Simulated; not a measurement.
# Migration path: V_O in BaZrO₃

An O vacancy in BaZrO₃ (Pm3̄m), in a supercell of 40 atoms with charge +2. A path for an O atom between two relaxed sites was found by the nudged elastic band method with three images, the highest of which climbs to the saddle (PBEsol). Points are images; the line only guides the eye.

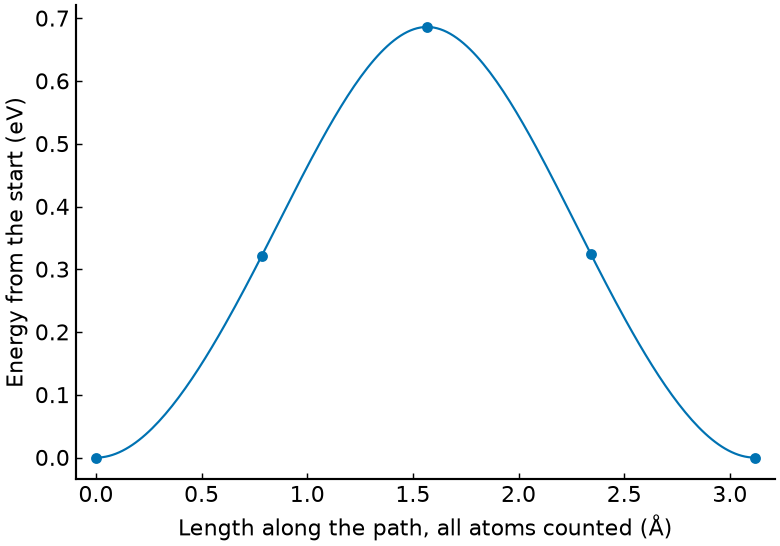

The barrier is 0.69 eV, the same both ways to within 0.01 eV. At the highest image the moving O atom is 1.92 Å from its nearest neighbour, a Zr atom, against 2.06 Å at the start. With an assumed attempt frequency of 10¹³ per second, that means about 23000 hops per second at 400 K. No image-charge correction is applied; it largely cancels along a path at fixed charge.

Values given without a source come from calculations.

Cost of the run (nudged elastic band, PBEsol, Ba8Zr8O23, 39 atoms, charge +2, k-mesh 1×1×1, cutoff 420 eV): 5.7 min of wall time on 4 threads of Arm Neoverse N1, shared host.
